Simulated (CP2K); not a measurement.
# C3H8 (propane): HF/def2-SVP

Aim: the energy change on altering one bond length of C3H8 (propane) at HF/def2-SVP, from 2 runs. 

Program for the calculation: CP2K 2026.2.

2 further runs of the same task are left out: 2 that didn't finish.

**The experiment to reproduce.**

NIST CCCBDB quotes, for the gas: dipole moment 0.08 D.

The results are compared with them further down.

### 1 The molecule

C3H8 has 11 atoms, charge 0, and is taken as a singlet. As SMILES, `CCC`. The shape is that of a PBE0-D4/def2-TZVP optimisation.

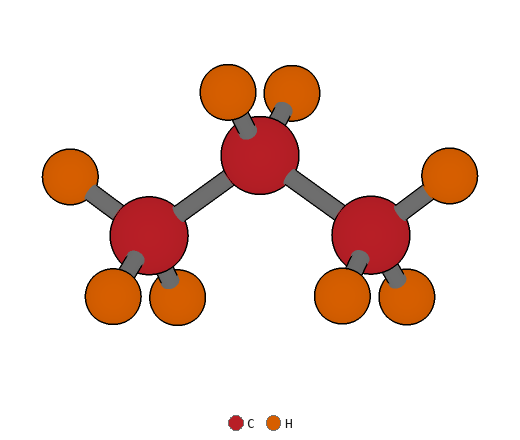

Viewed from a chosen angle; carbon red, hydrogen orange.

### 2 The energy at HF/def2-SVP

molecule.xyz

```xyz
11

C     -0.832500     0.724300    -0.658500
C     -0.124000     0.185100     0.572600
C      0.924300    -0.861400     0.234500
H     -1.340400    -0.077400    -1.202300
H     -0.122300     1.189000    -1.348600
H     -1.581700     1.475200    -0.396800
H      0.347000     1.012100     1.114700
H     -0.861000    -0.244700     1.259400
H      1.423000    -1.237800     1.130800
H      1.692700    -0.448800    -0.425700
H      0.475000    -1.715700    -0.280200
```

gas.inp

```
&GLOBAL
    PROJECT gas
    RUN_TYPE ENERGY
    PRINT_LEVEL MEDIUM
&END GLOBAL
&FORCE_EVAL
    METHOD QS
    &DFT
        BASIS_SET_FILE_NAME ./def2_svp.basis
        POTENTIAL_FILE_NAME POTENTIAL
        CHARGE 0
        MULTIPLICITY 1
        &QS
            METHOD GAPW
            EPS_DEFAULT 1.0E-10
        &END QS
        &MGRID
            CUTOFF 280
            REL_CUTOFF 50
            NGRIDS 4
        &END MGRID
        &POISSON
            PERIODIC NONE
            POISSON_SOLVER MULTIPOLE
        &END POISSON
        &SCF
            SCF_GUESS ATOMIC
            EPS_SCF 1.0E-07
            MAX_SCF 100
            ADDED_MOS 10
            &DIAGONALIZATION
                ALGORITHM STANDARD
            &END DIAGONALIZATION
            &MIXING
                METHOD DIRECT_P_MIXING
                ALPHA 0.4
            &END MIXING
        &END SCF
        &XC
            &XC_FUNCTIONAL NONE
            &END XC_FUNCTIONAL
            &HF
                FRACTION 1
                &SCREENING
                    EPS_SCHWARZ 1.0E-10
                    SCREEN_ON_INITIAL_P F
                &END SCREENING
                &INTERACTION_POTENTIAL
                    POTENTIAL_TYPE COULOMB
                &END INTERACTION_POTENTIAL
                &MEMORY
                    MAX_MEMORY 1050
                &END MEMORY
            &END HF
        &END XC
        &PRINT
            &MOMENTS
                PERIODIC F
                REFERENCE COM
                MAX_MOMENT 1
            &END MOMENTS
            &MO ON
                ENERGIES T
                OCCUPATION_NUMBERS T
                NDIGITS 6
                &EACH
                    QS_SCF 0
                &END EACH
                ADD_LAST NUMERIC
            &END MO
            &LOWDIN ON
            &END LOWDIN
            &HIRSHFELD OFF
            &END HIRSHFELD
            &MO_MOLDEN ON
                NDIGITS 8
            &END MO_MOLDEN
        &END PRINT
    &END DFT
    &SUBSYS
        &CELL
            ABC [angstrom] 10.3 10.2 9.6
            PERIODIC NONE
        &END CELL
        &TOPOLOGY
            COORD_FILE_NAME molecule.xyz
            COORD_FILE_FORMAT XYZ
            &CENTER_COORDINATES
            &END CENTER_COORDINATES
        &END TOPOLOGY
        &KIND C
            BASIS_SET def2-SVP
            POTENTIAL ALL
            LEBEDEV_GRID 194
            RADIAL_GRID 100
        &END KIND
        &KIND H
            BASIS_SET def2-SVP
            POTENTIAL ALL
            LEBEDEV_GRID 194
            RADIAL_GRID 100
        &END KIND
    &END SUBSYS
&END FORCE_EVAL
```

Command:

```console
$ OMP_NUM_THREADS=1 cp2k.psmp -i gas.inp > gas.out 2>&1
```

Output:

```text
CP2K| version string:                                       CP2K version 2026.2
[...]
 GLOBAL| Method name                                                        CP2K
[...]
 GLOBAL| Run type                                                         ENERGY
[...]
 DFT| Spin restricted Kohn-Sham (RKS) calculation                            RKS
 DFT| Multiplicity                                                             1
[...]
 DFT| Charge                                                                   0
[...]
 QS| Method:                                                                GAPW
[...]
 QS| Density cutoff [a.u.]:                                                140.0
[...]
 QS| Relative density cutoff [a.u.]:                                        25.0
[...]
                             - Atoms:                                         11
[...]
                             - Spherical basis functions:                     82
[...]
 Number of electrons:                                                         26
[...]
     1 P_Mix/Diag. 0.40E+00    1.9     0.44169968      -119.3535525910 -1.19E+02
[...]
    15 DIIS/Diag.  0.35E-07    0.4     0.00000002      -118.1817094294 -1.42E-14
  *** SCF run converged in    15 steps ***
[...]
  Overlap energy of the core charge distribution:               0.00000649823934
  Self energy of the core charge distribution:                -98.62203152810876
  Core Hamiltonian energy:                                    -17.91581868298140
  Hartree energy:                                              40.26001126066359
  Exchange-correlation energy:                                  0.00000000000000
  Hartree-Fock Exchange energy:                               -18.39651499929949
[...]
                     Mulliken Population Analysis
 #  Atom  Element  Kind  Atomic population                           Net charge
       1     C        1          6.050681                             -0.050681
       2     C        1          6.120090                             -0.120090
       3     C        1          6.050763                             -0.050763
       4     H        2          0.974832                              0.025168
       5     H        2          0.974818                              0.025182
       6     H        2          0.968217                              0.031783
       7     H        2          0.971391                              0.028609
       8     H        2          0.971363                              0.028637
       9     H        2          0.968165                              0.031835
      10     H        2          0.974838                              0.025162
      11     H        2          0.974842                              0.025158
 # Total charge                             26.000000                 -0.000000
[...]
  Dipole moment [Debye]
    X= -0.1146888E-01 Y=  0.1695602E-01 Z=  0.5228064E-01  Total=      0.0561454
 ENERGY| Total FORCE_EVAL ( QS ) energy [hartree]           -118.181709429365128
[...]
```

Wall time 9 s (1 thread of Arm Neoverse V1, shared host); peak memory 0.53 GiB.

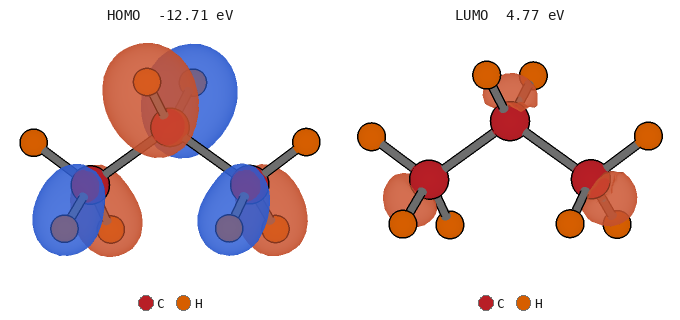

Frontier orbitals of this run, surfaces at ±0.2 Å^-3/2.

### 3 The distorted shape at the same level

molecule.inp

```
&GLOBAL
    PROJECT_NAME molecule
    RUN_TYPE ENERGY
    PRINT_LEVEL MEDIUM
&END

&FORCE_EVAL
    METHOD QS
    &DFT
        BASIS_SET_FILE_NAME ./def2_svp.basis
        POTENTIAL_FILE_NAME POTENTIAL
        &QS
            METHOD GAPW
            EPS_DEFAULT 1.0E-10
        &END
        &MGRID
            CUTOFF 280
            REL_CUTOFF 50
            NGRIDS 4
        &END
        # no periodic images
        &POISSON
            PERIODIC NONE
            POISSON_SOLVER MULTIPOLE
        &END
        &SCF
            SCF_GUESS ATOMIC
            EPS_SCF 1.0E-07
            MAX_SCF 150
            ADDED_MOS 3
            &DIAGONALIZATION
                ALGORITHM STANDARD
            &END
            &MIXING
                METHOD DIRECT_P_MIXING
                ALPHA 0.4
            &END
        &END
        # exchange and correlation
        &XC
            &XC_FUNCTIONAL NONE
            &END
            # exact exchange
            &HF
                FRACTION 1
                &SCREENING
                    EPS_SCHWARZ 1.0E-10
                &END
                &MEMORY
                    MAX_MEMORY 1050
                &END
            &END
        &END
        &PRINT
            &MOMENTS
                PERIODIC F
                REFERENCE COM
                MAX_MOMENT 1
            &END
            &MO ON
                ENERGIES T
                OCCUPATION_NUMBERS T
                NDIGITS 6
                &EACH
                    QS_SCF 0
                &END
                ADD_LAST NUMERIC
            &END
            &LOWDIN ON
            &END
            &HIRSHFELD OFF
            &END
            &MO_MOLDEN ON
                NDIGITS 8
            &END
        &END
    &END
    # atoms, cell and kinds
    &SUBSYS
        # box in angstrom
        &CELL
            ABC 10.9 10.8 9.6
            PERIODIC NONE
        &END
        &COORD
            C     -0.233118     0.123558    -0.867868
            C      0.475382    -0.415642     0.363232
            C      1.523682    -1.462142     0.025132
            H     -0.741018    -0.678142    -1.411668
            H      0.477082     0.588258    -1.557968
            H     -1.581700     1.475200    -0.396800
            H      0.946382     0.411358     0.905332
            H     -0.261618    -0.845442     1.050032
            H      2.022382    -1.838542     0.921432
            H      2.292082    -1.049542    -0.635068
            H      1.074382    -2.316442    -0.489568
        &END
        &TOPOLOGY
            &CENTER_COORDINATES
            &END
        &END
        &KIND C
            BASIS_SET def2-SVP
            POTENTIAL ALL
            LEBEDEV_GRID 194
            RADIAL_GRID 100
        &END
        &KIND H
            BASIS_SET def2-SVP
            POTENTIAL ALL
            LEBEDEV_GRID 194
            RADIAL_GRID 100
        &END
    &END
&END
```

Command:

```console
$ OMP_NUM_THREADS=1 cp2k.psmp molecule.inp > molecule.out
```

Output:

```text
CP2K| version string:                                       CP2K version 2026.2
[...]
 GLOBAL| Method name                                                        CP2K
[...]
 GLOBAL| Run type                                                         ENERGY
[...]
 DFT| Spin restricted Kohn-Sham (RKS) calculation                            RKS
 DFT| Multiplicity                                                             1
[...]
 DFT| Charge                                                                   0
[...]
 QS| Method:                                                                GAPW
[...]
 QS| Density cutoff [a.u.]:                                                140.0
[...]
 QS| Relative density cutoff [a.u.]:                                        25.0
[...]
                             - Atoms:                                         11
[...]
                             - Spherical basis functions:                     82
[...]
 Number of electrons:                                                         26
[...]
     1 P_Mix/Diag. 0.40E+00    2.0     0.42942049      -118.9575837798 -1.19E+02
[...]
    16 DIIS/Diag.  0.12E-06    0.5     0.00000004      -118.0406885384 -3.27E-13
  *** SCF run converged in    16 steps ***
[...]
  Overlap energy of the core charge distribution:               0.00000567638337
  Self energy of the core charge distribution:                -98.62203152810876
  Core Hamiltonian energy:                                    -18.34066325408976
  Hartree energy:                                              40.64621278481356
  Exchange-correlation energy:                                  0.00000000000000
  Hartree-Fock Exchange energy:                               -18.18680084673075
[...]
                     Mulliken Population Analysis
 #  Atom  Element  Kind  Atomic population                           Net charge
       1     C        1          6.073359                             -0.073359
       2     C        1          6.095822                             -0.095822
       3     C        1          6.069234                             -0.069234
       4     H        2          0.936780                              0.063220
       5     H        2          0.936764                              0.063236
       6     H        2          1.095980                             -0.095980
       7     H        2          0.951243                              0.048757
       8     H        2          0.951249                              0.048751
       9     H        2          0.953363                              0.046637
      10     H        2          0.968114                              0.031886
      11     H        2          0.968091                              0.031909
 # Total charge                             26.000000                 -0.000000
[...]
  Dipole moment [Debye]
    X=  0.1305535E+01 Y= -0.1267774E+01 Z= -0.1055693E+00  Total=      1.8228598
 ENERGY| Total FORCE_EVAL ( QS ) energy [hartree]           -118.040688538366922
[...]
```

Run time: 11 s. Hardware: 1 thread of Arm Neoverse V1, shared host; peak memory 0.61 GiB.

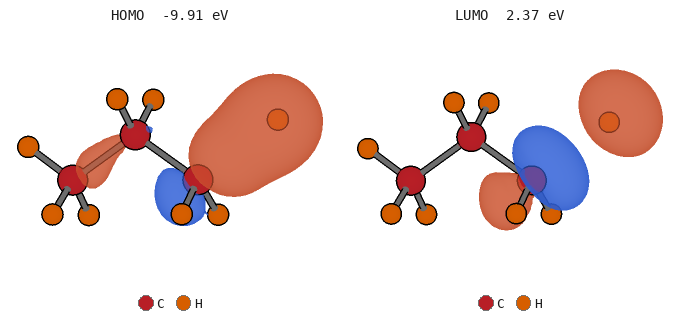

Frontier orbitals of this run, surfaces at ±0.2 Å^-3/2.

### 4 Results

Level: HF/def2-SVP.

| quantity | value |
| --- | --- |
| first shape: total energy | -118.18171 Eh |
| first shape: dipole moment | 0.06 D |
| first shape: HOMO energy | -12.71 eV |
| first shape: LUMO energy | 4.77 eV |
| first shape: HOMO–LUMO gap | 17.48 eV |
| distorted shape: total energy | -118.04069 Eh |
| distorted shape: dipole moment | 1.82 D |
| distorted shape: HOMO energy | -9.91 eV |
| distorted shape: LUMO energy | 2.37 eV |
| distorted shape: HOMO–LUMO gap | 12.28 eV |
| energy change with the C1–H6 bond stretched from 1.093 to 1.967 Å | 3.837 eV |

What this shows: With the C1–H6 bond stretched from 1.093 to 1.967 Å the energy rises by 3.84 eV (88 kcal/mol). The first shape isn't relaxed at this level, so the change isn't measured from a minimum. A restricted reference can't describe the breaking bond well at this length. Experiment gives 0.08 D for the dipole moment (NIST CCCBDB), so the computed value is 0.02 D (30 %) too low.
